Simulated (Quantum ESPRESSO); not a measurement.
# Mg: a phonon dispersion with imaginary modes

Mg in the cubic space group Im3̄m, with a = 3.510 Å. Frequencies computed with LDA in Quantum ESPRESSO from force constants that density-functional perturbation theory gave on 4 × 4 × 4 wavevectors, at the computed lattice constants.

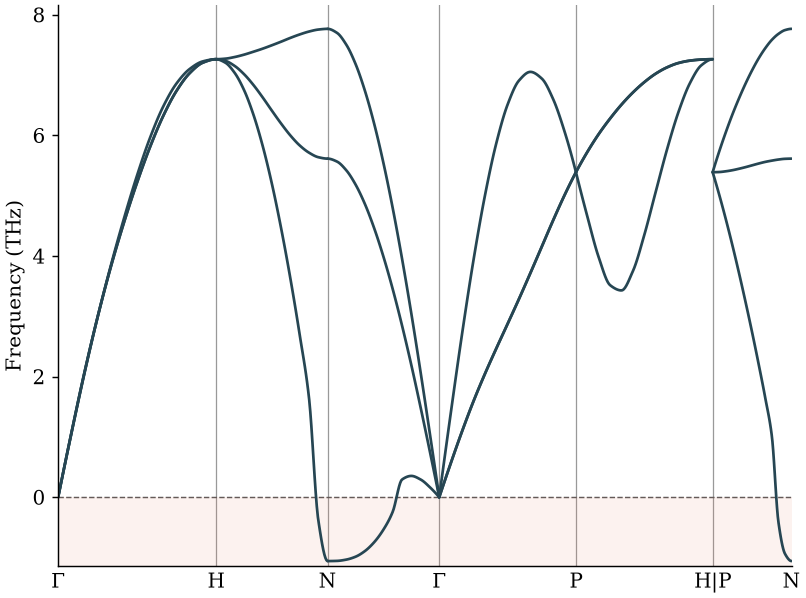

What lies below zero in the plot are imaginary frequencies. One branch dips below zero; the softest mode has 1.06i THz, at N. A static lattice of this kind isn't a minimum of the energy with LDA: displacing the atoms along the softest mode lowers it. Vibrations at finite temperature, which this calculation leaves out, can still hold such a structure together.

Mg normally takes another structure (P6₃/mmc).

Measured cost of this study's runs, whether or not they are used above (LDA, Mg, 1 atom, k-mesh 16×16×16, cutoff 92 Ry), on shared hosts:

| program | run | q-mesh | hardware | wall time |
| --- | --- | --- | --- | --- |
| Quantum ESPRESSO's pw.x | SCF | – | 4 MPI ranks of Arm Neoverse V2 | 6.8 s |
| Quantum ESPRESSO's ph.x | phonons by linear response | 4×4×4 | 4 MPI ranks of Arm Neoverse V2 | 38 min |
| Quantum ESPRESSO's matdyn.x | phonon dispersion | 4×4×4 | 1 thread of Arm Neoverse V2 | 0.46 s |

Each time is that of one step. Some steps read the files of earlier runs, which need not all be listed here.

[This study's Quantum ESPRESSO runs used version 7.5.]
